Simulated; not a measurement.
# Sb on the Mg site in MgS: how the atoms around it move

Sb on the Mg site in MgS, a crystal with space group Fm3̄m: charge state +1, in a supercell of 54 atoms. The atoms were relaxed with PBEsol.

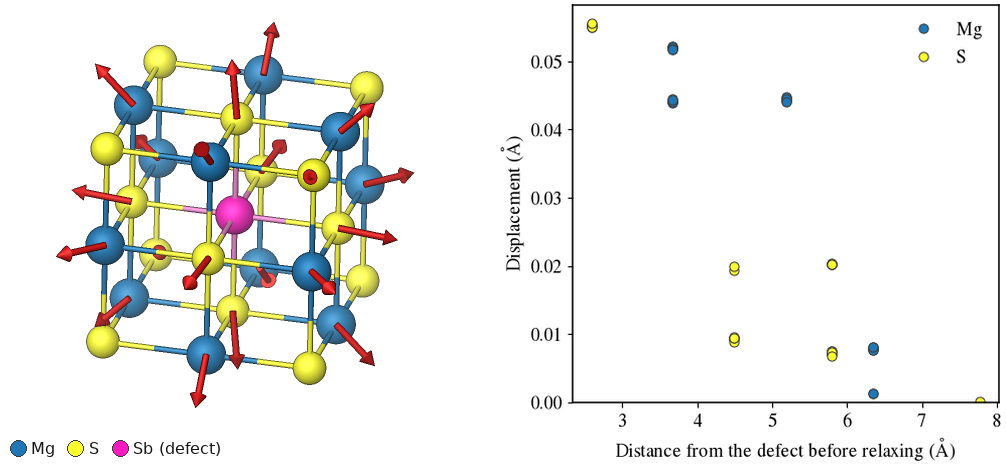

Left: the surroundings of the defect before relaxing, with arrows 27 times as long as the displacements. Right: how far each other atom moves.

The nearest neighbours of the Sb atom are six S. Their distance from it grows from 2.59 to 2.65 Å on average. The largest displacement of another atom is 0.06 Å; beyond 5.5 Å, half the shortest distance between a defect and its periodic image, no atom moves by more than 0.03 Å.

Run time: 56 s on 4 threads of Arm Neoverse V1, shared host (relaxation of atoms, PBEsol, Mg26SbS27, 54 atoms, charge +1, k-mesh 1×1×1, cutoff 420 eV).
